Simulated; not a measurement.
# The band structure of BiBrO

BiBrO, tetragonal, space group P4/nmm (No. 129), a = 3.916 Å and c = 8.077 Å. These bands were taken from an LDA calculation by the program (a plane-wave cutoff of 420 eV and 6 × 6 × 4 k-points). Dots are the computed points. Zero is the top of the valence band.

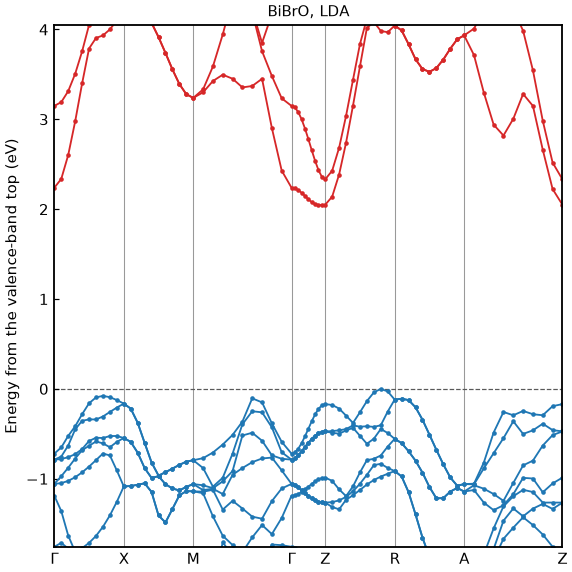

On the lines shown, the highest filled state is between R and Z (about 20 % of the way from R), the lowest empty one between Z and Γ (about 20 % of the way from Z). The gap between them is 2.05 eV and indirect; the smallest vertical gap is 2.22 eV, at Z. Gaps from LDA tend to fall short of measured ones, often by a third or more. Spin–orbit coupling is left out; with Bi in the crystal it would split and shift some of these bands, gaps included.

```
point  highest filled (eV)  lowest empty (eV)  difference (eV)
    Γ                −0.72               2.24             2.96
    X                −0.16               4.23             4.39
    M                −0.79               3.24             4.03
    Z                −0.17               2.05             2.22
    R                −0.12               4.04             4.16
    A                −1.06               3.93             4.99
```

Some of these levels lie outside the frame of the plot.

The run (SCF and bands, LDA, BiBrO, 6 atoms, k-mesh 6×6×4, cutoff 420 eV) took 16 s on 1 × NVIDIA H100 80GB HBM3 (shared by up to 3 runs) with 4 threads of AMD EPYC 7R13 (Zen 3), shared host.
